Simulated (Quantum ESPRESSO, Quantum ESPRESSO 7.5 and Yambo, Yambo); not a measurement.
# A GW chain in Yambo: BN (Fmm2)

How does a plane-wave GW calculation on BN (Fmm2) run from the first input to the gap?

Main program and level: Quantum ESPRESSO 7.5 and Yambo 5.3.0; LDA and many-body steps on it, plane waves.

### 1. The starting structure

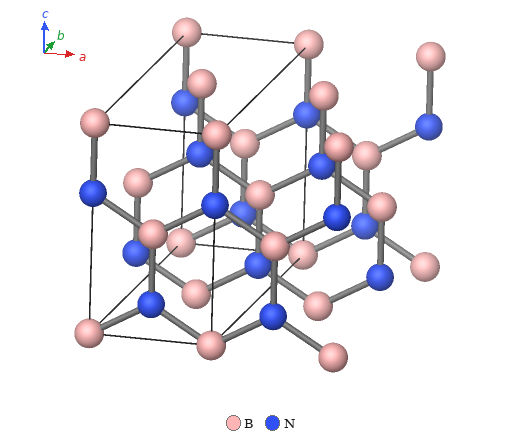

The cell as given, slightly off an axis (boron pink, nitrogen blue). 2×1×1 cells are drawn. This picture shows the conventional cell, with its axes. Some periodic images of atoms are drawn too.

The cell and positions are those that the Materials Project relaxed with its own functionals (PBE, PBE+U or r2SCAN), kept fixed. This is not the form that BN usually takes at ambient conditions.

### 2. Ground state

This step: Quantum ESPRESSO 7.5; DFT, LDA, plane waves, norm-conserving pseudopotentials.

The ground-state density comes first.

File pw.in:

```
&control
  calculation = 'scf'
  prefix = 'x'
  outdir = 'o'
  pseudo_dir = 'pseudo'
/
&system
  ibrav = 0
  nat = 2
  ntyp = 2
  ecutwfc = 72.0
  nbnd = 9
  force_symmorphic = .true.
/
&electrons
  conv_thr = 1e-10
  electron_maxstep = 80
  mixing_beta = 0.5
/
ATOMIC_SPECIES
  B 10.81 B.upf
  N 14.007 N.upf
CELL_PARAMETERS angstrom
  0.0000000000 3.4953158300 2.1660912400
  1.2516321000 -0.0000000000 2.1660912400
  1.2516321000 3.4953158300 0.0000000000
ATOMIC_POSITIONS crystal
  B 0.0000486500 0.0000486500 0.9999513500
  N 0.6666666667 0.6666666667 0.3333333333
K_POINTS automatic
  10 10 10 0 0 0
```

Started as:

```console
> OMP_NUM_THREADS=1 mpirun -n 4 pw.x -nk 4 -in pw.in > pw.out
```

The log of the run:

```text
Program PWSCF v.7.5 starts

     This program is part of the open-source Quantum ESPRESSO suite
     for quantum simulation of materials; please cite
         "P. Giannozzi et al., J. Phys.:Condens. Matter 21 395502 (2009);
         "P. Giannozzi et al., J. Phys.:Condens. Matter 29 465901 (2017);
         "P. Giannozzi et al., J. Chem. Phys. 152 154105 (2020);
     in publications or presentations arising from this work. More details at
     Message from routine setup:
     using ibrav=0 with symmetry is DISCOURAGED, use correct ibrav instead

     G-vector sticks info

     bravais-lattice index     =            0
     lattice parameter (alat)  =       7.7707  a.u.
     unit-cell volume          =     127.8988 (a.u.)^3
     number of atoms/cell      =            2
     number of atomic types    =            2
     number of electrons       =         8.00
     number of Kohn-Sham states=            9
     kinetic-energy cutoff     =      72.0000  Ry
     charge density cutoff     =     288.0000  Ry
     scf convergence threshold =      1.0E-10
     mixing beta               =       0.5000
     number of iterations used =            8  plain     mixing
     Exchange-correlation= SLA  PW   NOGX NOGC
                           (   1   4   0   0   0   0   0)

     celldm(1)=   7.770701  celldm(2)=   0.000000  celldm(3)=   0.000000
     celldm(4)=   0.000000  celldm(5)=   0.000000  celldm(6)=   0.000000

     crystal axes: (cart. coord. in units of alat)
               a(1) = (   0.000000   0.850012   0.526763 )
               a(2) = (   0.304379  -0.000000   0.526763 )
               a(3) = (   0.304379   0.850012   0.000000 )

     reciprocal axes: (cart. coord. in units 2 pi/alat)
               b(1) = ( -1.642686  0.588227  0.949193 )
               b(2) = (  1.642686 -0.588227  0.949193 )
               b(3) = (  1.642686  0.588227 -0.949193 )
     Pseudo is Norm-conserving + core correction, Zval =  3.0
     Generated using ONCVPSP code by D. R. Hamann
     Using radial grid of 1498 points,  4 beta functions with:
     Pseudo is Norm-conserving + core correction, Zval =  5.0
     Generated using ONCVPSP code by D. R. Hamann
     Using radial grid of 1058 points,  4 beta functions with:
     B                 3.00    10.81000     B ( 1.00)
     N                 5.00    14.00700     N ( 1.00)

      4 Sym. Ops. (no inversion) found

   Cartesian axes

     site n.     atom                  positions (alat units)
         1        B      tau(   1) = (   0.3043795   0.8500121   0.0000513  )
         2        N      tau(   2) = (   0.3043795   0.8500121   0.7023509  )

     number of k points=   171

     Number of k-points >= 100: set verbosity='high' to print them.

     Dense  grid:    10505 G-vectors     FFT dimensions: (  45,  25,  40)

     Initial potential from superposition of free atoms

     starting charge       7.9998, renormalised to       8.0000
     Starting wfcs are    8 randomized atomic wfcs +    1 random wfcs

     per-process dynamical memory:    18.5 Mb

     Self-consistent Calculation

     iteration #  1     ecut=    72.00 Ry     beta= 0.50

     total energy              =     -26.75911796 Ry
     estimated scf accuracy    <       0.38817165 Ry

     iteration #  2     ecut=    72.00 Ry     beta= 0.50

     total energy              =     -26.83631799 Ry
     estimated scf accuracy    <       0.04105665 Ry

     iteration #  3     ecut=    72.00 Ry     beta= 0.50

     total energy              =     -26.84105631 Ry
     estimated scf accuracy    <       0.00412956 Ry

     iteration #  4     ecut=    72.00 Ry     beta= 0.50

     total energy              =     -26.84149592 Ry
     estimated scf accuracy    <       0.00014526 Ry

     iteration #  5     ecut=    72.00 Ry     beta= 0.50

     total energy              =     -26.84152240 Ry
     estimated scf accuracy    <       0.00001135 Ry

     iteration #  6     ecut=    72.00 Ry     beta= 0.50

     total energy              =     -26.84152363 Ry
     estimated scf accuracy    <       0.00000006 Ry

     iteration #  7     ecut=    72.00 Ry     beta= 0.50

     total energy              =     -26.84152368 Ry
     estimated scf accuracy    <       0.00000006 Ry

     iteration #  8     ecut=    72.00 Ry     beta= 0.50

     End of self-consistent calculation

     Number of k-points >= 100: set verbosity='high' to print the bands.

     highest occupied, lowest unoccupied level (ev):     3.9817    7.7149

!    total energy              =     -26.84152369 Ry
     estimated scf accuracy    <          7.7E-11 Ry

     The total energy is the sum of the following terms:
     one-electron contribution =      -9.97727285 Ry
     hartree contribution      =       8.95897971 Ry
     xc contribution           =      -8.60369051 Ry
     ewald contribution        =     -17.21954004 Ry

     convergence has been achieved in   8 iterations

     XML data file, charge density, pseudopotentials, collected wavefunctions

=------------------------------------------------------------------------------=
   JOB DONE.
=------------------------------------------------------------------------------=
```

The job ended after 9.4 s (4 MPI ranks of Arm Neoverse V1, shared host; peak memory 0.21 GiB; 37 s of CPU time).

Numbers from this step:

```yaml
total_energy: -365.1975 eV
gap: 3.733 eV
k_of_the_valence_top: 0.4, 0.3, -0.2
k_of_the_conduction_bottom: 0, -0.5, -0.5
least_direct_gap: 4.641 eV
```

The gap is indirect, with the least direct gap 0.91 eV higher.

### 3. Bands along the symmetry lines

The cheap functional maps the bands first; the places of the edges decide which points the dearer methods must see.

File pw.in:

```
&control
  calculation = 'bands'
  prefix = 'x'
  outdir = 'o'
  pseudo_dir = 'pseudo'
/
&system
  ibrav = 0
  nat = 2
  ntyp = 2
  ecutwfc = 72.0
  nbnd = 10
  force_symmorphic = .true.
/
&electrons
  conv_thr = 1e-9
  electron_maxstep = 80
  diago_full_acc = .true.
  diago_thr_init = 5e-6
/
ATOMIC_SPECIES
  B 10.81 B.upf
  N 14.007 N.upf
CELL_PARAMETERS angstrom
  0.0000000000 3.4953158300 2.1660912400
  1.2516321000 -0.0000000000 2.1660912400
  1.2516321000 3.4953158300 0.0000000000
ATOMIC_POSITIONS crystal
  B 0.0000486500 0.0000486500 0.9999513500
  N 0.6666666667 0.6666666667 0.3333333333
K_POINTS crystal
  77
  0.00000000 0.00000000 0.00000000 1
  0.06250000 0.00000000 0.06250000 1
  0.12500000 0.00000000 0.12500000 1
  0.18750000 0.00000000 0.18750000 1
  0.25000000 0.00000000 0.25000000 1
  0.31250000 0.00000000 0.31250000 1
  0.37500000 0.00000000 0.37500000 1
  0.43750000 0.00000000 0.43750000 1
  0.50000000 0.00000000 0.50000000 1
  0.56250000 0.06250000 0.50000000 1
  0.62500000 0.12500000 0.50000000 1
  0.68750000 0.18750000 0.50000000 1
  0.75000000 0.25000000 0.50000000 1
  0.81250000 0.31250000 0.50000000 1
  0.87500000 0.37500000 0.50000000 1
  0.93750000 0.43750000 0.50000000 1
  1.00000000 0.50000000 0.50000000 1
  0.93750000 0.50000000 0.43750000 1
  0.87500000 0.50000000 0.37500000 1
  0.81250000 0.50000000 0.31250000 1
  0.75000000 0.50000000 0.25000000 1
  0.68750000 0.50000000 0.18750000 1
  0.62500000 0.50000000 0.12500000 1
  0.56250000 0.50000000 0.06250000 1
  0.50000000 0.50000000 0.00000000 1
  0.43750000 0.43750000 0.00000000 1
  0.37500000 0.37500000 0.00000000 1
  0.31250000 0.31250000 0.00000000 1
  0.25000000 0.25000000 0.00000000 1
  0.18750000 0.18750000 0.00000000 1
  0.12500000 0.12500000 0.00000000 1
  0.06250000 0.06250000 0.00000000 1
  0.00000000 0.00000000 0.00000000 1
  0.00000000 0.04569108 0.04569108 1
  0.00000000 0.09138216 0.09138216 1
  0.00000000 0.13707324 0.13707324 1
  0.00000000 0.18276433 0.18276433 1
  0.00000000 0.22845541 0.22845541 1
  0.00000000 0.27414649 0.27414649 1
  0.00000000 0.31983757 0.31983757 1
  0.00000000 0.36552865 0.36552865 1
  1.00000000 0.63447135 0.63447135 1
  1.00000000 0.61766243 0.61766243 1
  1.00000000 0.60085351 0.60085351 1
  1.00000000 0.58404459 0.58404459 1
  1.00000000 0.56723568 0.56723568 1
  1.00000000 0.55042676 0.55042676 1
  1.00000000 0.53361784 0.53361784 1
  1.00000000 0.51680892 0.51680892 1
  1.00000000 0.50000000 0.50000000 1
  0.50000000 0.00000000 0.50000000 1
  0.50000000 0.03767687 0.53767688 1
  0.50000000 0.07535375 0.57535375 1
  0.50000000 0.11303062 0.61303062 1
  0.50000000 0.15070750 0.65070750 1
  0.50000000 0.18838437 0.68838438 1
  0.50000000 0.22606125 0.72606125 1
  0.50000000 0.26373812 0.76373812 1
  0.50000000 0.30141500 0.80141500 1
  0.50000000 0.69858500 0.19858500 1
  0.50000000 0.67376188 0.17376188 1
  0.50000000 0.64893875 0.14893875 1
  0.50000000 0.62411562 0.12411563 1
  0.50000000 0.59929250 0.09929250 1
  0.50000000 0.57446938 0.07446938 1
  0.50000000 0.54964625 0.04964625 1
  0.50000000 0.52482312 0.02482313 1
  0.50000000 0.50000000 0.00000000 1
  0.00000000 0.00000000 0.00000000 1
  0.06250000 0.06250000 0.06250000 1
  0.12500000 0.12500000 0.12500000 1
  0.18750000 0.18750000 0.18750000 1
  0.25000000 0.25000000 0.25000000 1
  0.31250000 0.31250000 0.31250000 1
  0.37500000 0.37500000 0.37500000 1
  0.43750000 0.43750000 0.43750000 1
  0.50000000 0.50000000 0.50000000 1
```

The log of the run:

```text
[banner, memory and clock lines left out]
Program PWSCF v.7.5 starts

     Atomic positions and unit cell read from directory:
     o/x.save/

     Message from routine setup:
     using ibrav=0 with symmetry is DISCOURAGED, use correct ibrav instead

     G-vector sticks info

     bravais-lattice index     =            0
     lattice parameter (alat)  =       7.7707  a.u.
     unit-cell volume          =     127.8988 (a.u.)^3
     number of atoms/cell      =            2
     number of atomic types    =            2
     number of electrons       =         8.00
     number of Kohn-Sham states=           10
     kinetic-energy cutoff     =      72.0000  Ry
     charge density cutoff     =     288.0000  Ry
     Exchange-correlation= SLA  PW   NOGX NOGC
                           (   1   4   0   0   0   0   0)

     celldm(1)=   7.770701  celldm(2)=   0.000000  celldm(3)=   0.000000
     celldm(4)=   0.000000  celldm(5)=   0.000000  celldm(6)=   0.000000

     crystal axes: (cart. coord. in units of alat)
               a(1) = (   0.000000   0.850012   0.526763 )
               a(2) = (   0.304379  -0.000000   0.526763 )
               a(3) = (   0.304379   0.850012   0.000000 )

     reciprocal axes: (cart. coord. in units 2 pi/alat)
               b(1) = ( -1.642686  0.588227  0.949193 )
               b(2) = (  1.642686 -0.588227  0.949193 )
               b(3) = (  1.642686  0.588227 -0.949193 )
     Pseudo is Norm-conserving + core correction, Zval =  3.0
     Generated using ONCVPSP code by D. R. Hamann
     Using radial grid of 1498 points,  4 beta functions with:
     Pseudo is Norm-conserving + core correction, Zval =  5.0
     Generated using ONCVPSP code by D. R. Hamann
     Using radial grid of 1058 points,  4 beta functions with:
     B                 3.00    10.81000     B ( 1.00)
     N                 5.00    14.00700     N ( 1.00)

      4 Sym. Ops. (no inversion) found

   Cartesian axes

     site n.     atom                  positions (alat units)
         1        B      tau(   1) = (   0.3043795   0.8500121   0.0000513  )
         2        N      tau(   2) = (   0.3043795   0.8500121   0.7023509  )

     number of k points=    77
                       cart. coord. in units 2pi/alat
        k(    1) = (   0.0000000   0.0000000   0.0000000), wk =   0.0259740
        k(    2) = (   0.0000000   0.0735284   0.0000000), wk =   0.0259740
        k(    3) = (   0.0000000   0.1470567   0.0000000), wk =   0.0259740
[...]
[... 65 further rows ...]
        k(   76) = (   0.7186753   0.2573493   0.4152720), wk =   0.0259740
        k(   77) = (   0.8213432   0.2941135   0.4745966), wk =   0.0259740

     Dense  grid:    10505 G-vectors     FFT dimensions: (  45,  25,  40)

     The potential is recalculated from file :
     o/x.save/charge-density

     Starting wfcs are    8 randomized atomic wfcs +    2 random wfcs

     Band Structure Calculation

     End of band structure calculation

          k = 0.0000 0.0000 0.0000 (  1301 PWs)   bands (ev):

   -13.6154  -0.4761   2.5951   2.6039   8.5819  15.5288  15.5888  16.8065
    18.5541  29.3835

          k = 0.0000 0.0735 0.0000 (  1327 PWs)   bands (ev):

   -13.6077  -0.5582   2.5953   2.6028   8.7411  15.5295  15.5842  16.7939
    18.5688  29.3446

          k = 0.0000 0.1471 0.0000 (  1326 PWs)   bands (ev):

   -13.5858  -0.7802   2.5961   2.6002   9.1930  15.5326  15.5723  16.7562
    18.6141  29.1812

[...]
k =-0.0000 0.3676-0.0000 (  1320 PWs)   bands (ev):

[...]
k = 0.0000 0.5147-0.0000 (  1314 PWs)   bands (ev):

[...]
k =-0.0000 0.3676 0.9492 (  1322 PWs)   bands (ev):

[...]
k =-0.0000 0.0000 0.8305 (  1315 PWs)   bands (ev):

[...]
k =-0.0000 0.0000 0.7119 (  1317 PWs)   bands (ev):

[...]
k =-0.0000 0.0000 0.3559 (  1331 PWs)   bands (ev):

[...]
k = 0.1501-0.0000-0.0000 (  1331 PWs)   bands (ev):

[...]
k = 0.3002-0.0000-0.0000 (  1331 PWs)   bands (ev):

[...]
k = 0.4503-0.0000 0.0000 (  1329 PWs)   bands (ev):

[...]
k = 0.6004-0.0000-0.0000 (  1327 PWs)   bands (ev):

[...]
k = 1.0508-0.0000 0.0000 (  1302 PWs)   bands (ev):

[...]
k = 1.2009 0.0000-0.0000 (  1308 PWs)   bands (ev):

[...]
k = 0.1238 0.5882-0.0000 (  1310 PWs)   bands (ev):

[...]
k = 0.2476 0.5882-0.0000 (  1318 PWs)   bands (ev):

[...]
k = 0.6189 0.5882-0.0000 (  1324 PWs)   bands (ev):

[...]
k = 0.8665 0.5882-0.0000 (  1300 PWs)   bands (ev):

[...]
k = 0.9903 0.5882-0.0000 (  1314 PWs)   bands (ev):

[...]
k = 0.5709-0.0000 0.9492 (  1324 PWs)   bands (ev):

[...]
k = 0.4893-0.0000 0.9492 (  1310 PWs)   bands (ev):

[...]
k = 0.2447-0.0000 0.9492 (  1312 PWs)   bands (ev):

[...]
k = 0.1631-0.0000 0.9492 (  1314 PWs)   bands (ev):

[...]
k = 0.7187 0.2573 0.4153 (  1318 PWs)   bands (ev):

   -10.6173  -4.5781  -0.1401   2.7267   8.9520  13.8032  16.3638  19.9273
    23.5076  25.0299

          k = 0.8213 0.2941 0.4746 (  1316 PWs)   bands (ev):

   -10.3873  -4.9295  -0.2209   3.0052   8.5293  13.9042  16.9930  19.2947
    23.5126  25.5611

     XML data file, pseudopotentials, collected wavefunctions
```

It took 2.4 s on 4 MPI ranks; peak memory 0.17 GiB; 9.4 s of CPU time.

This step gave:

- gap: 3.609 eV
- k of the valence top: 0.5, 0.6489, 0.1489
- k of the conduction bottom: 1, 0.5, 0.5
- least direct gap: 4.454 eV

The gap is 3.609 eV, −0.124 eV from the run before at this level.

Electronic bands along the path, in eV, zero at the top of the highest filled band; v1 is the highest filled band, c1 the lowest empty one:

```csv
point,v4,v3,v2,v1,c1,c2,c3,c4
Γ,-17.72,-4.58,-1.51,-1.50,4.48,11.42,11.48,12.70
Y,-17.51,-6.29,-1.53,-1.50,9.17,11.37,11.45,11.92
T,-14.43,-8.93,-4.36,-1.56,3.61,9.90,14.02,18.18
Z,-14.54,-9.13,-4.32,-0.59,5.62,9.32,11.76,13.41
Γ,-17.72,-4.58,-1.51,-1.50,4.48,11.42,11.48,12.70
Σ0,-13.93,-8.25,-6.91,-0.60,4.01,11.96,13.32,16.95
jump to U0,-13.93,-8.25,-6.91,-0.60,4.01,11.96,13.32,16.95
T,-14.43,-8.93,-4.36,-1.56,3.61,9.90,14.02,18.18
jump to Y,-17.51,-6.29,-1.53,-1.50,9.17,11.37,11.45,11.92
C0,-13.99,-8.19,-7.03,-0.49,4.82,12.74,13.34,14.49
jump to A0,-13.99,-8.19,-7.03,-0.49,4.82,12.74,13.34,14.49
Z,-14.54,-9.13,-4.32,-0.59,5.62,9.32,11.76,13.41
jump to Γ,-17.72,-4.58,-1.51,-1.50,4.48,11.42,11.48,12.70
L,-14.49,-9.04,-4.33,-1.10,4.42,9.80,12.89,15.19
```

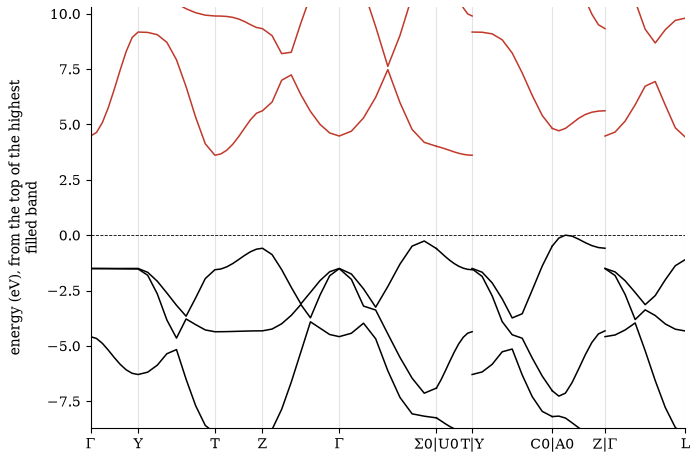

Electronic bands along the path; lines of filled and empty bands in two colours.

[end of part 1 of 3]

[Paths, hosts, dates, memory and timing lines, banners, echoed tables and standing remarks are left out of the program output.]

[Logs are printed without paths, hosts, clocks, repeated set-up lines and the standing remarks that a program may print on its own settings, such as how far it seeks lower states.]

[Runs of the session that timed out or met a known fault of the program may be left out.]

[Hosts, paths, dates, database ids (printed as entryN), source tags and the programs' standing remarks are cut or masked in the printed files.]
